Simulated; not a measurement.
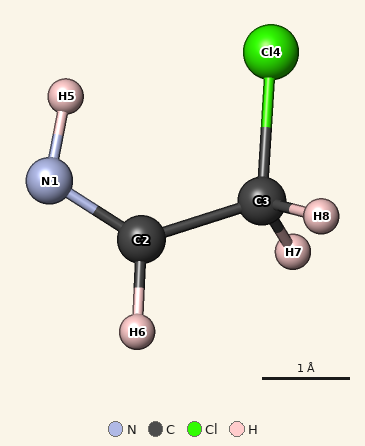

*The structure (ball-and-stick view, seen at a tilt; atoms are numbered from 1 in the order of the input).*

Bond lengths as drawn: C–C 1.50 Å, C–Cl 1.77 Å, C–H 1.09 to 1.10 Å, C–N 1.26 Å and H–N 1.02 Å.

## Single-point calculation of C2H4ClN

The run: single-point calculation of C2H4ClN, SMILES N=CCCl. Method and program: RKS LC-wPBE/def2-TZVPP.

The geometry comes from this level: PBE0-D4/def2-TZVP.

### Output
```
Functional definition: LC-wPBE
  name "LC-wPBE"
  cite "Vydrov & Scuseria, J. Chem. Phys. 125, 234109 (2006) doi:10.1063/1.2409292"
  cite "Heyd & Scuseria, J. Chem. Phys. 120, 7274 (2004) doi:10.1063/1.1668634"
  cite "Ernzerhof & Perdew, J. Chem. Phys. 109, 3313 (1998) doi:10.1063/1.476928"
  cite "Perdew, Burke & Ernzerhof, Phys. Rev. Lett. 77, 3865 (1996) doi:10.1103/PhysRevLett.77.3865"
  parent pbe
  parameter omega = 0.4/bohr
  exchange = pbe_x_sr(omega) + exact_x_lr(omega)
  correlation = pbe_c
1045 factors; their error is unknown
287 factors; integrals over basis functions are off by at most 2.8e-5 eV
mean field evaluation 1: about -16143.7395 eV, gradient 4.2e1 eV
mean field evaluation 2: about -16144.3909 eV, gradient 3.9e1 eV
mean field evaluation 4: about -16147.2724 eV, gradient 2.2e0 eV
mean field evaluation 8: about -16147.2902 eV, gradient 6.0e-2 eV
mean field evaluation 16: about -16147.2611 eV, gradient 3.6e-5 eV
mean field -16147.26112095 eV, -593.4009011882 hartree, gradient 3.6e-5 eV, S^2 0.000000; 0 other end points of the search recorded, 0 dependent functions left out
reference -16147.26112095 eV, -593.4009011884 hartree; 20, 20 occupied and 171, 171 virtual orbitals, 1045 factors
Total energy: -16147.26112095 eV, -593.4009011884 hartree
```

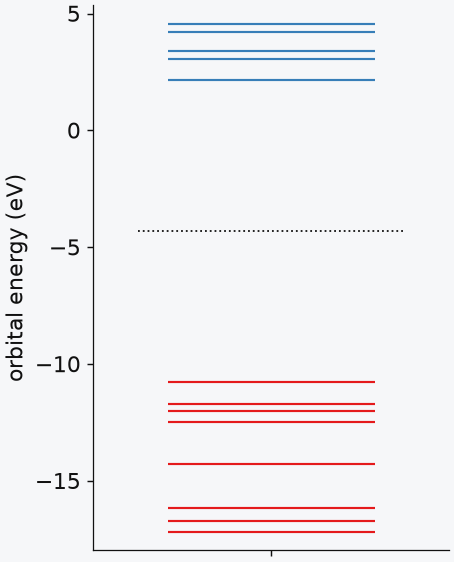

*Orbital energies near the frontier; the dotted line parts filled from empty levels, and levels within 0.02 eV of each other stand side by side.*

Highest filled −10.79 eV, lowest empty 2.16 eV, 12.95 eV apart.

The run was set up as follows.

### Input
```yaml
crystal:
  periodic: [false, false, false]
  atoms:
    - {symbol: N, position_ang: [-0.661438, 1.516557, -0.216376]}
    - {symbol: C, position_ang: [0.076246, 0.694530, 0.382176]}
    - {symbol: C, position_ang: [0.320548, -0.753060, 0.069083]}
    - {symbol: Cl, position_ang: [-0.573693, -1.333725, -1.342706]}
    - {symbol: H, position_ang: [-1.123017, 1.065097, -1.011072]}
    - {symbol: H, position_ang: [0.636477, 1.039435, 1.258380]}
    - {symbol: H, position_ang: [0.033010, -1.369618, 0.923447]}
    - {symbol: H, position_ang: [1.383965, -0.916218, -0.118733]}
basis:
  gaussian: {orbitals: def2-TZVPP}
hamiltonian: {xc: {name: LC-wPBE}}
output: {orbitals: {seedname: orbitals}}
```

Launched with:
```bash
dft run in.yaml --threads 2 --pin off --events-out ev --progress --plain --max-ram 4352MiB
```

### Summary

- outcome: converged
- total energy: −16147.2611 eV
- SCF solution under orbital rotations: stable
- HOMO: −10.79 eV
- LUMO: 2.16 eV
- hardware: 2 threads of Arm Neoverse V1, 23 GiB of memory available, shared host
- wall time: 2.4 s (CPU time 4.4 s)
- peak memory: 0.26 GiB
